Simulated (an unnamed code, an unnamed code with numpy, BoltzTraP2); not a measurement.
# BaC2: electron mobility, acoustic against temperature, fitted and tested on a withheld row

System: BaC2, 1 Ba and 2 C in the cell, space group R-3m. Cell as run: a = 3.826, b = 3.826, c = 3.826 Å, angles 83.3, 83.3, 83.3°, 3 atoms. From the study “BaC2: polar coupling, polarons and model mobilities”.

Method: DFT PBEsol, scalar-relativistic, plane waves, PAW (unnamed code). Settings shared by all rows: cutoff 420 eV. The relaxation-time mobilities include in-scattering, computed again from the inputs after a first pass without it. The continuum model cannot tell whether a carrier traps itself on a few atoms, as holes do in many halides and oxides. Two models stand side by side: the polaron model dresses the carrier and counts polar modes alone, while the relaxation-time model keeps the bare mass and adds acoustic and impurity scattering, so their mobilities need not agree. Hellwarth's formula also reads low where kT is well under the phonon energy, by about 3kT/2ħω. These are closed-form models on parabolic, isotropic bands, good for trends.

Models at n = N_ionised = 1e16 cm^-3; no intervalley or optical deformation scattering.

Results; the value marked ? is withheld:

```tsv
temperature (K)	electron mobility, acoustic (cm²/Vs)
100	7010
150	3820
200	2480
300	1350
400	?
500	627
700	379
```

Q: Choose a law, fit it, and give the withheld electron mobility, acoustic (temperature = 400 K).

**Law.** Phonon-limited mobilities often follow a power of the temperature over a limited range, a straight line of ln μ against ln T. Only rows from 200 K up are used. In symbols, ln μ = c0 + c1 ln T, with electron mobility, acoustic in cm²/Vs.

**Fit.** Least squares on 4 rows: the means are 5.94195 for ln T and 6.85058 for ln μ; the sums about the means are Sxx = 0.916402 and Sxy = -1.37439. So c1 = Sxy/Sxx = -1.4998 and c0 = 6.85058 − c1 × 5.94195 = 15.762.

```tsv
temperature (K)	ln T	ln μ	computed	fit	computed − fit
200	5.2983	7.8160	2480	2479.0	1.0
300	5.7038	7.2079	1350	1349.4	0.6
500	6.2146	6.4409	627	627.2	-0.2
700	6.5511	5.9375	379	378.7	0.3
```

The exponent is c1 = -1.5, so μ goes as T^-1.5 over this range. This recovers the T^(−3/2) law that the deformation-potential formula has built in.

**Prediction.** At temperature = 400 K, ln T = 5.9915, the fit gives ln μ = 6.7759, so the law predicts 876.5 cm²/Vs. The computed value is 877 cm²/Vs, within one unit of its last digit of the prediction. The row lies between fitted rows, so this is an interpolation.

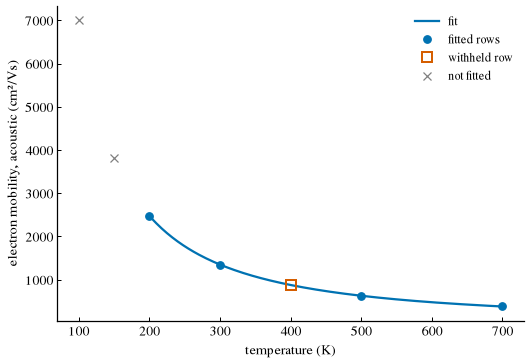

The rows, the fitted law and the withheld row.

Wall times in the study that this comes from, which may hold more runs than are used here (PBEsol, BaC2, 3 atoms), all on 2 threads of Arm Neoverse V2, shared host:

| program | run | k-mesh | cutoff | dense mesh | runs | wall time |
| --- | --- | --- | --- | --- | --- | --- |
| unnamed code | SCF | 6×6×6 | 420 eV | – | 1 | 1.4 s |
| unnamed code | cell relaxation | 9×9×9 | 420 eV | – | 2 | 7.7 to 20 s each |
| unnamed code | SCF, dense-mesh levels and bands, from a saved state | 9×9×9 | 420 eV | 18×18×18 | 1 | 11 s |
| unnamed code | SCF and states at listed k-points, from a saved state | 9×9×9 | 420 eV | – | 1 | 4.1 s |
| BoltzTraP2 | BoltzTraP2 interpolation and integration | – | – | 18×18×18 | 1 | 5 s |
| unnamed code | relaxation of atoms and states at listed k-points | 6×6×6 | 420 eV | – | 6 | 3.6 to 7.4 s each |
| unnamed code | relaxation of atoms | 6×6×6 | 420 eV | – | 1 | 5.8 s |
| unnamed code | DFPT phonons | 9×9×9 | 420 eV | – | 1 | 66 s |

[Launcher and loader lines and one remark on files are left out of these logs.]

[Logs are printed without paths, hosts, clocks, repeated set-up lines and the standing remarks that a program may print on its own settings, such as how far it seeks lower states.]

[Hosts, paths, dates, database ids (printed as entryN), source tags and the programs' standing remarks are cut or masked in the printed files.]
